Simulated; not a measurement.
# ZrO₂: density of states by element and shell

ZrO₂, orthorhombic, space group Pca2₁ (No. 29); a = 5.260 Å, b = 5.068 Å and c = 5.077 Å. Calculated with the LDA functional (a plane-wave cutoff of 420 eV and 4 × 6 × 6 k-points); the density of states was taken on 8 × 8 × 8 k-points. The curves are smoothed (Gaussian, σ = 0.1 eV). Zero is the top of the valence band.

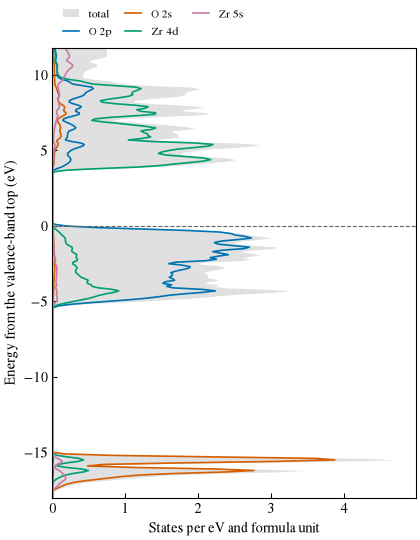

**How wide is the gap?** About 3.8 eV.

**What are the lowest empty states made of?** Mostly Zr 4d (85 %) with O 2p (11 %), counted over 1.5 eV from the edge.

**Which shell makes up most of the top of the valence band?** Nearly all O 2p (93 %), counted over the uppermost 1 eV.

LDA as a rule gives too small a gap. This is not the usual form of ZrO₂, which has the space group P2₁/c.

Run time: 40 s on 4 threads of Intel Xeon Platinum 8488C (Sapphire Rapids), shared host (SCF, bands and DOS, LDA, ZrO2, 12 atoms, k-mesh 4×6×6, cutoff 420 eV, dense mesh 8×8×8).
